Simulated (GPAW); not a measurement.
# The Se K edge of TaSe₂

TaSe₂ in the trigonal space group R3̄m; a = 3.437 Å and c = 19.210 Å. The nearest neighbours of the Se atom in question are three Ta at 2.55 Å. The Se K edge was computed with LDA in GPAW, from dipole transitions into the empty bands. One of the 9 atoms of the repeated cell carries a core hole, and the excited electron sits in the lowest empty state. The lines are broadened by a Gaussian of 2.33 eV full width that widens to 3.5 eV at 25 eV.

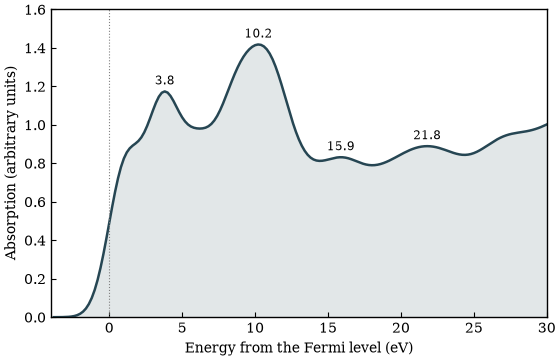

The strongest maximum lies 10.2 eV above the Fermi level; further maxima stand at 3.8 eV, 15.9 eV and 21.8 eV (83 %, 59 % and 63 % of its height). Half of the greatest height is reached at 0.6 eV. The holes repeat every 6.0 Å, close enough that they may still act on each other. This is not the usual form of TaSe₂, which has the space group P6₃/mmc.

What the underlying runs cost (GPAW, LDA, TaSe2, cutoff 430 eV), all on 4 MPI ranks of AMD EPYC 9R14 (Zen 4), shared host:

| run | atoms | k-mesh | spectrum's k-mesh | empty bands | core hole | wall time |
| --- | --- | --- | --- | --- | --- | --- |
| SCF | 3 | 8×8×8 | – | – | – | 37 s |
| core-level spectrum | 9 | 4×4×3 | 4×4×4 | 135 | XCH | 79 s |
